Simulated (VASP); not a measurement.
# MoSe₂: density of states

MoSe₂, hexagonal, space group P6₃/mmc (No. 194), a = 3.275 Å and c = 12.697 Å. A PBE-D3(BJ) calculation by VASP (12 × 12 × 3 k-points). The cell was relaxed with PBE-D3(BJ). Zero is the top of the valence band.

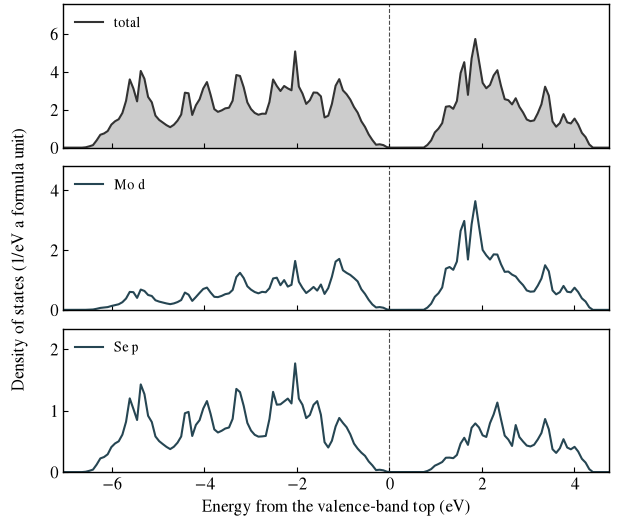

A gap of 0.75 eV parts the filled from the empty states on this mesh. A run along a band path gives 0.72 eV. From about −6.6 eV up to zero the filled states follow one another without a break and hold 14 electrons a formula unit; taken together they are a mix of Se p (35 %) and Mo d (30 %). The uppermost eV alone is a mix of Mo d (45 %) and Se p (25 %). The run's other 12 electrons a formula unit lie deeper. In the first eV above the gap the states are mostly Mo d (about 65 %). PBE as a rule gives too small a gap, so the measured one is probably larger. Shares are parts of the total, and like the curves by orbital they count only what lies inside spheres round the atoms. Spin–orbit coupling isn't included.

Measured cost: 21 s on 4 MPI ranks of Intel Xeon Platinum 8488C (Sapphire Rapids), shared host (VASP, SCF and DOS, PBE+D3(BJ), MoSe2, 6 atoms, k-mesh 12×12×3, cutoff 400 eV).
